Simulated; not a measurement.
# C₃H₆F radical: a spread of methods and bases

How do the results and run time of C₃H₆F radical respond when the settings are drawn wide?

Method: the settings change from run to run; program: unnamed code, Gaussian basis.

## (1) The geometry

The geometry comes from an earlier relaxation with PBE0-D4 in a triple-zeta def2 set; it is a stationary point, not always the lowest conformer.

10 atoms, charge 0, spin multiplicity 2.

Atoms are counted from 1 here; the program's logs count them from 0.

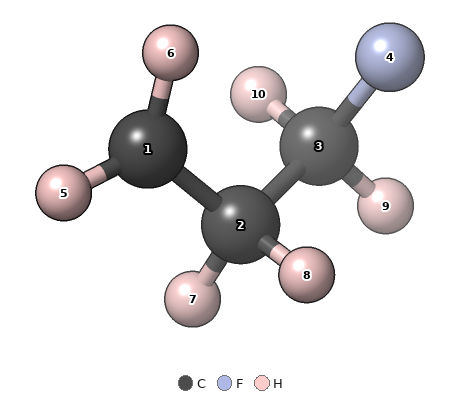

The structure; carbon dark grey, fluorine light blue, hydrogen pink; atoms are numbered from 1 in the order of the file.

## (2) SPW92/aug-pcseg-2

This run has atoms shaken by 0.15 Å, high accuracy, the search for lower states set to light.

Contents of in.yaml:

```yaml
crystal:
  periodic: [false, false, false]
  atoms:
    - {symbol: C, position_ang: [-0.814761, 0.994534, -0.366274]}
    - {symbol: C, position_ang: [0.024775, 0.287294, -0.345632]}
    - {symbol: C, position_ang: [0.836880, -0.771678, 0.730540]}
    - {symbol: F, position_ang: [-0.528552, -1.693533, 0.767380]}
    - {symbol: H, position_ang: [-0.818916, 2.062739, -0.446948]}
    - {symbol: H, position_ang: [-1.532812, 0.725377, 0.306097]}
    - {symbol: H, position_ang: [1.081904, 0.625308, -0.997324]}
    - {symbol: H, position_ang: [-0.210298, -0.331695, -1.295829]}
    - {symbol: H, position_ang: [1.448184, -1.519293, -0.166170]}
    - {symbol: H, position_ang: [1.237504, -0.402194, 1.466601]}
basis:
  gaussian: {orbitals: aug-pcseg-2}
magnetization: {spin_polarized: true, initial_magnetization: 1}
hamiltonian: {xc: {name: SPW92}}
accuracy: high
scf: {lower_state_search: light}
output: {forces: true}
```

Launch:

```sh
$ dft run in.yaml --threads 4 --pin off --events-out ev --progress --plain --max-ram 10444MiB
```

Standard output:

```text
Functional definition: SPW92
  name "SPW92"
  cite "Dirac, Proc. Camb. Phil. Soc. 26, 376 (1930) doi:10.1017/S0305004100016108"
  cite "Slater, Phys. Rev. 81, 385 (1951) doi:10.1103/PhysRev.81.385"
  cite "Perdew & Wang, Phys. Rev. B 45, 13244 (1992) doi:10.1103/PhysRevB.45.13244"
  exchange = slater_x
  correlation = pw_c
4834 factors; integrals over basis functions are off by at most 3.5e-9 eV
mean field evaluation 1: about -5847.8137 eV, gradient 7.0e1 eV
mean field evaluation 2: about -5725.4598 eV, gradient 1.4e2 eV
mean field evaluation 4: about -5861.8465 eV, gradient 3.7e1 eV
mean field evaluation 8: about -5869.7934 eV, gradient 7.7e-1 eV
mean field evaluation 16: about -5869.7968 eV, gradient 3.2e-4 eV
mean field -5869.79683651 eV, -215.7110550504 hartree, gradient 9.9e-8 eV, S^2 0.752117; 0 other end points of the search recorded, 0 dependent functions left out
the calculation of the forces begins
reference -5869.79684401 eV, -215.7110553262 hartree; 17, 16 occupied and 305, 306 virtual orbitals, 4834 factors
Total energy: -5869.79684401 eV, -215.7110553262 hartree
Atom 0 at    -0.814761     0.994534    -0.366274 Å, force   -21.081972    19.864982     1.700156 eV/Å
Atom 1 at     0.024775     0.287294    -0.345632 Å, force    28.377159   -19.280653    -3.253588 eV/Å
Atom 2 at     0.836880    -0.771678     0.730540 Å, force    -8.190442    -6.353164   -15.119336 eV/Å
Atom 3 at    -0.528552    -1.693533     0.767380 Å, force     2.826963     1.263132     1.534162 eV/Å
Atom 4 at    -0.818916     2.062739    -0.446948 Å, force    -0.017903     1.011949    -0.748361 eV/Å
Atom 5 at    -1.532812     0.725377     0.306097 Å, force    -3.368868    -0.716189     1.827585 eV/Å
Atom 6 at     1.081904     0.625308    -0.997324 Å, force    -1.617292    -0.115404     1.425669 eV/Å
Atom 7 at    -0.210298    -0.331695    -1.295829 Å, force     0.465959    -1.466809     0.513701 eV/Å
Atom 8 at     1.448184    -1.519293    -0.166170 Å, force    -1.286290     2.314756     3.292513 eV/Å
Atom 9 at     1.237504    -0.402194     1.466601 Å, force     3.892686     3.477400     8.827499 eV/Å
Dipole moment:     0.335551     0.351948    -0.078062 e Å
```

It took 28 s on 4 threads of Arm Neoverse V2, shared host; peak memory 2.3 GiB.

Largest force 34.461 eV/Å, dipole 2.37 D, ⟨S²⟩ 0.752.

## (3) wPBEh/def2-SVPD

Set apart from the defaults: a point charge of -1.00 e beside it, relativity set to none, the search for lower states set to off.

Contents of in.yaml:

```yaml
crystal:
  periodic: [false, false, false]
  atoms:
    - {symbol: C, position_ang: [-0.923357, 1.041004, -0.044295]}
    - {symbol: C, position_ang: [0.148453, 0.156998, -0.555894]}
    - {symbol: C, position_ang: [0.664984, -0.824594, 0.470637]}
    - {symbol: F, position_ang: [-0.355852, -1.666918, 0.880290]}
    - {symbol: H, position_ang: [-1.111787, 2.004082, -0.499891]}
    - {symbol: H, position_ang: [-1.631672, 0.670426, 0.685340]}
    - {symbol: H, position_ang: [0.998015, 0.745834, -0.921223]}
    - {symbol: H, position_ang: [-0.206204, -0.421211, -1.425015]}
    - {symbol: H, position_ang: [1.460582, -1.449217, 0.053795]}
    - {symbol: H, position_ang: [1.039838, -0.307703, 1.359357]}
basis:
  gaussian: {orbitals: def2-SVPD, point_charges: [{charge: -1.00, position_ang: [4.214, 0.495, 0.457]}]}
magnetization: {spin_polarized: true, initial_magnetization: 1}
hamiltonian: {xc: {name: wPBEh}, pseudopotentials: {relativity: none}}
scf: {lower_state_search: off}
output: {forces: true}
```

Same command.

Standard output:

```text
Functional definition: wPBEh
  name "wPBEh"
  cite "Heyd, Scuseria & Ernzerhof, J. Chem. Phys. 118, 8207 (2003) doi:10.1063/1.1564060"
  cite "Krukau, Vydrov, Izmaylov & Scuseria, J. Chem. Phys. 125, 224106 (2006) doi:10.1063/1.2404663"
  cite "Heyd & Scuseria, J. Chem. Phys. 120, 7274 (2004) doi:10.1063/1.1668634"
  cite "Ernzerhof & Perdew, J. Chem. Phys. 109, 3313 (1998) doi:10.1063/1.476928"
  cite "Perdew, Burke & Ernzerhof, Phys. Rev. Lett. 77, 3865 (1996) doi:10.1103/PhysRevLett.77.3865"
  parent pbe
  parameter a = 0.25
  parameter omega = 0.11/bohr
  exchange = wpbe_x - a*pbe_x_sr(omega) + a*exact_x_sr(omega)
  correlation = pbe_c
these checks for a lower state are left out or cut short: stability, starts, cluster_reference, orbital_swaps, neighbouring_geometries, increment
1076 factors; their error is unknown
160 factors; integrals over basis functions are off by at most 3.2e-7 eV
mean field evaluation 1: about -5909.6912 eV, gradient 3.1e1 eV
mean field evaluation 2: about -5908.0703 eV, gradient 3.6e1 eV
mean field evaluation 4: about -5914.3097 eV, gradient 1.6e0 eV
mean field evaluation 8: about -5914.3122 eV, gradient 5.7e-2 eV
mean field evaluation 16: about -5914.3122 eV, gradient 2.4e-4 eV
mean field -5914.31223919 eV, -217.3469659254 hartree, gradient 5.8e-6 eV, S^2 0.754749; 0 other end points of the search recorded, 0 dependent functions left out
the calculation of the forces begins
reference -5914.31227948 eV, -217.3469674061 hartree; 17, 16 occupied and 114, 115 virtual orbitals, 1076 factors
Total energy: -5914.31227948 eV, -217.3469674061 hartree
Atom 0 at    -0.923357     1.041004    -0.044295 Å, force     0.087218    -0.117247    -0.131855 eV/Å
Atom 1 at     0.148453     0.156998    -0.555894 Å, force     0.030277     0.028097     0.183072 eV/Å
Atom 2 at     0.664984    -0.824594     0.470637 Å, force     0.426869     0.302619    -0.171176 eV/Å
Atom 3 at    -0.355852    -1.666918     0.880290 Å, force    -0.563081    -0.384261     0.149458 eV/Å
Atom 4 at    -1.111787     2.004082    -0.499891 Å, force    -0.057826     0.295613    -0.102010 eV/Å
Atom 5 at    -1.631672     0.670426     0.685340 Å, force    -0.210737    -0.071788     0.239649 eV/Å
Atom 6 at     0.998015     0.745834    -0.921223 Å, force     0.222402     0.044428     0.027412 eV/Å
Atom 7 at    -0.206204    -0.421211    -1.425015 Å, force    -0.102540    -0.132456    -0.212312 eV/Å
Atom 8 at     1.460582    -1.449217     0.053795 Å, force     0.192185     0.029714     0.011379 eV/Å
Atom 9 at     1.039838    -0.307703     1.359357 Å, force     0.181580     0.056288     0.045943 eV/Å
Dipole moment:     0.540393     0.252456    -0.159821 e Å
Checks for a lower state left out: stability, starts, cluster_reference, orbital_swaps, neighbouring_geometries, increment
```

It took 1.6 s on 4 threads of Arm Neoverse V2, shared host; peak memory 0.3 GiB.

Largest force 0.698 eV/Å, dipole 2.97 D, ⟨S²⟩ 0.755.

## (4) BHLYP/def2-TZVPP

Options: restricted open-shell orbitals, D4 dispersion, the search for lower states set to off.

Changes to in.yaml since step 3:

```diff
@@ -14,6 +14,5 @@
 basis:
-  gaussian: {orbitals: def2-SVPD, point_charges: [{charge: -1.00, position_ang: [4.214, 0.495, 0.457]}]}
-magnetization: {spin_polarized: true, initial_magnetization: 1}
-hamiltonian: {xc: {name: wPBEh}, pseudopotentials: {relativity: none}}
+  gaussian: {orbitals: def2-TZVPP}
+magnetization: {spin_polarized: false, initial_magnetization: 1}
+hamiltonian: {xc: {name: BHLYP}, dispersion: d4}
 scf: {lower_state_search: off}
-output: {forces: true}
```

The command is unchanged.

Standard output:

```text
Functional definition: BHLYP
  name "BHLYP"
  cite "Becke, J. Chem. Phys. 98, 1372 (1993) doi:10.1063/1.464304"
  cite "Becke, Phys. Rev. A 38, 3098 (1988) doi:10.1103/PhysRevA.38.3098"
  cite "Lee, Yang & Parr, Phys. Rev. B 37, 785 (1988) doi:10.1103/PhysRevB.37.785"
  parameter a = 0.5
  exchange = (1 - a)*b88_x + a*exact_x
  correlation = lyp_c
these checks for a lower state are left out or cut short: stability, starts, cluster_reference, orbital_swaps, neighbouring_geometries, increment
1192 factors; their error is unknown
mean field evaluation 1: about -5919.5397 eV, gradient 4.1e1 eV
mean field evaluation 2: about -5920.6462 eV, gradient 3.4e1 eV
mean field evaluation 4: about -5923.3785 eV, gradient 1.3e0 eV
mean field evaluation 8: about -5923.4039 eV, gradient 7.5e-2 eV
mean field evaluation 16: about -5923.4039 eV, gradient 3.5e-6 eV
mean field -5923.40391468 eV, -217.6810788371 hartree, gradient 3.5e-6 eV, S^2 0.750000; 0 other end points of the search recorded, 0 dependent functions left out
reference -5923.40407892 eV, -217.6810848729 hartree; 17, 16 occupied and 191, 192 virtual orbitals, 1192 factors
Total energy: -5923.54887998 eV, -217.6864062137 hartree
Checks for a lower state left out: stability, starts, cluster_reference, orbital_swaps, neighbouring_geometries, increment
```

It took 1.4 s on 4 threads of Arm Neoverse V2, shared host; peak memory 0.36 GiB.

## (5) CCSD/def2-SVPD

Options: restricted open-shell orbitals, correlated electrons set to all.

Changes to in.yaml since step 4:

```diff
@@ -14,5 +14,5 @@
 basis:
-  gaussian: {orbitals: def2-TZVPP}
+  gaussian: {orbitals: def2-SVPD}
 magnetization: {spin_polarized: false, initial_magnetization: 1}
-hamiltonian: {xc: {name: BHLYP}, dispersion: d4}
-scf: {lower_state_search: off}
+hamiltonian: {xc: {name: HF}}
+correlation: {method: ccsd, electrons: all}
```

The command is unchanged.

Standard output:

```text
Functional definition: HF
  name "HF"
  cite "Fock, Z. Phys. 61, 126 (1930) doi:10.1007/BF01340294"
  parent pbe
  exchange = exact_x
  correlation = 0
1301 factors; integrals over basis functions are off by at most 1.0e-3 eV
mean field evaluation 1: about -5884.2571 eV, gradient 2.8e1 eV
mean field evaluation 2: about -5884.2601 eV, gradient 2.8e1 eV
mean field evaluation 4: about -5886.5159 eV, gradient 3.7e0 eV
mean field evaluation 8: about -5886.5538 eV, gradient 1.9e-1 eV
mean field evaluation 16: about -5886.5495 eV, gradient 6.2e-1 eV
mean field -5886.55400496 eV, -216.3268696328 hartree, gradient 1.3e-6 eV, S^2 0.750000; 0 other end points of the search recorded, 0 dependent functions left out
reference -5886.55400496 eV, -216.3268696328 hartree; 17, 16 occupied and 114, 115 virtual orbitals, 1301 factors
second order -17.01367156 eV of doubles, -0.07160667 eV of singles
cycle   1  -17.77994295 eV  change   -6.9e-1 eV  update   9.0e-2
cycle   2  -18.19558440 eV  change   -4.2e-1 eV  update   2.6e-2
cycle   3  -18.30441532 eV  change   -1.1e-1 eV  update   1.3e-2
cycle   4  -18.30529000 eV  change   -8.7e-4 eV  update   3.7e-3
cycle   5  -18.30385271 eV  change    1.4e-3 eV  update   1.7e-3
cycle   6  -18.30413610 eV  change   -2.8e-4 eV  update   6.8e-4
cycle   7  -18.30416487 eV  change   -2.9e-5 eV  update   2.6e-4
cycle   8  -18.30414366 eV  change    2.1e-5 eV  update   8.8e-5
cycle   9  -18.30415521 eV  change   -1.2e-5 eV  update   3.7e-5
Total energy: -5904.85816018 eV, -216.9995349299 hartree
```

Wall time 32 s (4 threads of Arm Neoverse V2, shared host); peak memory 2.5 GiB.

T1 0.012.

## (6) wB97/def2-TZVPD

Changes to in.yaml since step 5:

```diff
@@ -14,5 +14,5 @@
 basis:
-  gaussian: {orbitals: def2-SVPD}
-magnetization: {spin_polarized: false, initial_magnetization: 1}
-hamiltonian: {xc: {name: HF}}
-correlation: {method: ccsd, electrons: all}
+  gaussian: {orbitals: def2-TZVPD}
+magnetization: {spin_polarized: true, initial_magnetization: 1}
+hamiltonian: {xc: {name: wB97}}
+output: {forces: true}
```

The command is unchanged.

Standard output:

```text
Functional definition: wB97
  name "wB97"
  cite "Chai & Head-Gordon, J. Chem. Phys. 128, 084106 (2008) doi:10.1063/1.2834918"
  cite "Becke, J. Chem. Phys. 107, 8554 (1997) doi:10.1063/1.475007"
  parameter omega = 0.4/bohr
  parameter cx1 = 1.13116
  parameter cx2 = -2.74915
  parameter cx3 = 12.0900
  parameter cx4 = -5.71642
  parameter css1 = -2.55352
  parameter css2 = 11.8926
  parameter css3 = -26.9452
  parameter css4 = 17.0927
  parameter cos1 = 3.99051
  parameter cos2 = -17.0066
  parameter cos3 = 1.07292
  parameter cos4 = 8.88211
  # The coefficients of nought are those of the uniform gas.
  exchange = spin_sum(e_x_unif_sr(omega)*poly(b97_u_x, 1, cx1, cx2, cx3, cx4)) + exact_x_lr(omega)
  correlation = spin_sum(e_c_pw_same_spin*poly(b97_u_same, 1, css1, css2, css3, css4))
      + integral(e_c_pw_opposite_spin*poly(b97_u_opposite, 1, cos1, cos2, cos3, cos4))
1025 factors; their error is unknown
503 factors; integrals over basis functions are off by at most 3.3e-5 eV
mean field evaluation 1: about -5922.8735 eV, gradient 2.4e1 eV
mean field evaluation 2: about -5924.3501 eV, gradient 1.8e1 eV
mean field evaluation 4: about -5925.4099 eV, gradient 1.5e0 eV
mean field evaluation 8: about -5925.4221 eV, gradient 1.0e-1 eV
mean field evaluation 16: about -5925.3733 eV, gradient 5.3e-4 eV
mean field -5925.37329946 eV, -217.7534523928 hartree, gradient 5.7e-5 eV, S^2 0.754718; 0 other end points of the search recorded, 0 dependent functions left out
the calculation of the forces begins
reference -5925.37328848 eV, -217.7534519894 hartree; 17, 16 occupied and 188, 189 virtual orbitals, 1025 factors
Total energy: -5925.37328848 eV, -217.7534519894 hartree
Atom 0 at    -0.923357     1.041004    -0.044295 Å, force    -0.122445     0.087683     0.038236 eV/Å
Atom 1 at     0.148453     0.156998    -0.555894 Å, force     0.082453    -0.017566    -0.199046 eV/Å
Atom 2 at     0.664984    -0.824594     0.470637 Å, force     0.383620     0.199215    -0.051758 eV/Å
Atom 3 at    -0.355852    -1.666918     0.880290 Å, force    -0.343045    -0.268719     0.128970 eV/Å
Atom 4 at    -1.111787     2.004082    -0.499891 Å, force    -0.000620     0.026367    -0.015321 eV/Å
Atom 5 at    -1.631672     0.670426     0.685340 Å, force    -0.016674    -0.019751     0.040450 eV/Å
Atom 6 at     0.998015     0.745834    -0.921223 Å, force     0.007348     0.000585     0.006643 eV/Å
Atom 7 at    -0.206204    -0.421211    -1.425015 Å, force    -0.011233     0.012879     0.018522 eV/Å
Atom 8 at     1.460582    -1.449217     0.053795 Å, force     0.016465    -0.024274    -0.001281 eV/Å
Atom 9 at     1.039838    -0.307703     1.359357 Å, force     0.004131     0.003581     0.034587 eV/Å
Dipole moment:     0.270915     0.222607    -0.179825 e Å
```

Wall time 7.5 s (4 threads of Arm Neoverse V2, shared host); peak memory 0.5 GiB.

Largest force 0.454 eV/Å, dipole 1.89 D, ⟨S²⟩ 0.755.

## (7) wB97X-V/def2-mTZVP

Changes to in.yaml since step 6:

```diff
@@ -14,5 +14,4 @@
 basis:
-  gaussian: {orbitals: def2-TZVPD}
+  gaussian: {orbitals: def2-mTZVP}
 magnetization: {spin_polarized: true, initial_magnetization: 1}
-hamiltonian: {xc: {name: wB97}}
-output: {forces: true}
+hamiltonian: {xc: {name: wB97X-V}}
```

Same command.

Standard output:

```text
Functional definition: wB97X-V
  name "wB97X-V"
  cite "Mardirossian & Head-Gordon, Phys. Chem. Chem. Phys. 16, 9904 (2014) doi:10.1039/C3CP54374A"
  cite "Becke, J. Chem. Phys. 107, 8554 (1997) doi:10.1063/1.475007"
  cite "Vydrov & Van Voorhis, J. Chem. Phys. 133, 244103 (2010) doi:10.1063/1.3521275"
  parameter omega = 0.3/bohr
  parameter cx = 0.167
  parameter cx1 = 0.603
  parameter cx2 = 1.194
  parameter css0 = 0.556
  parameter css1 = -0.257
  parameter cos0 = 1.219
  parameter cos1 = -1.850
  parameter b = 6.0
  parameter c = 0.01
  exchange = spin_sum(e_x_unif_sr(omega)*poly(b97_u_x, 1 - cx, cx1, cx2)) + cx*exact_x_sr(omega) + exact_x_lr(omega)
  correlation = spin_sum(e_c_pw_same_spin*poly(b97_u_same, css0, css1))
      + integral(e_c_pw_opposite_spin*poly(b97_u_opposite, cos0, cos1)) + vv10(b, c)
959 factors; their error is unknown
255 factors; integrals over basis functions are off by at most 6.7e-6 eV
mean field evaluation 1: about -5921.3521 eV, gradient 2.5e1 eV
mean field evaluation 2: about -5922.9150 eV, gradient 1.8e1 eV
mean field evaluation 4: about -5924.1121 eV, gradient 1.4e0 eV
mean field evaluation 8: about -5924.0851 eV, gradient 3.2e-1 eV
mean field evaluation 16: about -5924.0856 eV, gradient 4.2e-5 eV
mean field -5924.08562408 eV, -217.7061311953 hartree, gradient 4.2e-5 eV, S^2 0.753530; 0 other end points of the search recorded, 0 dependent functions left out
reference -5924.08562258 eV, -217.7061311402 hartree; 17, 16 occupied and 77, 78 virtual orbitals, 959 factors
Total energy: -5924.08562258 eV, -217.7061311402 hartree
```

Wall time 3.2 s (4 threads of Arm Neoverse V2, shared host); peak memory 0.32 GiB.

⟨S²⟩ 0.754.

## (8) wB97X-V/cc-pVDZ

This run has charge -1, multiplicity 1, coordinates scaled by 1.12.

Contents of in.yaml:

```yaml
crystal:
  periodic: [false, false, false]
  atoms:
    - {symbol: C, position_ang: [-1.034160, 1.165925, -0.049610]}
    - {symbol: C, position_ang: [0.166267, 0.175838, -0.622601]}
    - {symbol: C, position_ang: [0.744782, -0.923545, 0.527113]}
    - {symbol: F, position_ang: [-0.398554, -1.866948, 0.985925]}
    - {symbol: H, position_ang: [-1.245201, 2.244571, -0.559878]}
    - {symbol: H, position_ang: [-1.827473, 0.750877, 0.767581]}
    - {symbol: H, position_ang: [1.117776, 0.835334, -1.031770]}
    - {symbol: H, position_ang: [-0.230949, -0.471756, -1.596017]}
    - {symbol: H, position_ang: [1.635852, -1.623123, 0.060250]}
    - {symbol: H, position_ang: [1.164619, -0.344628, 1.522480]}
basis:
  gaussian: {orbitals: cc-pVDZ}
total_charge: -1
hamiltonian: {xc: {name: wB97X-V}}
output: {forces: true}
```

Same command.

Standard output:

```text
Functional definition: wB97X-V
  name "wB97X-V"
  cite "Mardirossian & Head-Gordon, Phys. Chem. Chem. Phys. 16, 9904 (2014) doi:10.1039/C3CP54374A"
  cite "Becke, J. Chem. Phys. 107, 8554 (1997) doi:10.1063/1.475007"
  cite "Vydrov & Van Voorhis, J. Chem. Phys. 133, 244103 (2010) doi:10.1063/1.3521275"
  parameter omega = 0.3/bohr
  parameter cx = 0.167
  parameter cx1 = 0.603
  parameter cx2 = 1.194
  parameter css0 = 0.556
  parameter css1 = -0.257
  parameter cos0 = 1.219
  parameter cos1 = -1.850
  parameter b = 6.0
  parameter c = 0.01
  exchange = spin_sum(e_x_unif_sr(omega)*poly(b97_u_x, 1 - cx, cx1, cx2)) + cx*exact_x_sr(omega) + exact_x_lr(omega)
  correlation = spin_sum(e_c_pw_same_spin*poly(b97_u_same, css0, css1))
      + integral(e_c_pw_opposite_spin*poly(b97_u_opposite, cos0, cos1)) + vv10(b, c)
784 factors; integrals over basis functions are off by at most 1.3e-3 eV
259 factors; integrals over basis functions are off by at most 9.4e-6 eV
mean field evaluation 1: about -5915.9806 eV, gradient 3.4e1 eV
mean field evaluation 2: about -5916.9737 eV, gradient 2.8e1 eV
mean field evaluation 4: about -5919.0452 eV, gradient 1.6e0 eV
mean field evaluation 8: about -5919.1647 eV, gradient 1.2e-1 eV
mean field evaluation 16: about -5919.1648 eV, gradient 3.8e-4 eV
mean field -5919.16482641 eV, -217.5252952167 hartree, gradient 3.8e-5 eV, S^2 0.000000; 0 other end points of the search recorded, 0 dependent functions left out
the calculation of the forces begins
reference -5919.16482482 eV, -217.5252951583 hartree; 17, 17 occupied and 69, 69 virtual orbitals, 784 factors
Total energy: -5919.16482482 eV, -217.5252951583 hartree
Atom 0 at    -1.034160     1.165925    -0.049610 Å, force     0.756428    -0.219127     0.441241 eV/Å
Atom 1 at     0.166267     0.175838    -0.622601 Å, force    -1.674469     0.721924     0.434176 eV/Å
Atom 2 at     0.744782    -0.923545     0.527113 Å, force    -0.282826     0.397465    -0.358261 eV/Å
Atom 3 at    -0.398554    -1.866948     0.985925 Å, force     2.775642     2.080470    -1.045089 eV/Å
Atom 4 at    -1.245201     2.244571    -0.559878 Å, force     0.637368    -2.675924     1.040448 eV/Å
Atom 5 at    -1.827473     0.750877     0.767581 Å, force     1.862755     0.746690    -2.242477 eV/Å
Atom 6 at     1.117776     0.835334    -1.031770 Å, force    -1.926185    -1.623041     1.008020 eV/Å
Atom 7 at    -0.230949    -0.471756    -1.596017 Å, force     1.359464     0.690751     1.941431 eV/Å
Atom 8 at     1.635852    -1.623123     0.060250 Å, force    -2.200041     1.271162     1.130536 eV/Å
Atom 9 at     1.164619    -0.344628     1.522480 Å, force    -1.308137    -1.390371    -2.350026 eV/Å
Dipole moment:     0.824499    -0.853351     0.118452 e Å
```

Wall time 3.1 s (4 threads of Arm Neoverse V2, shared host).

Largest force 3.623 eV/Å.

(Part 1 of 2 ends here.)
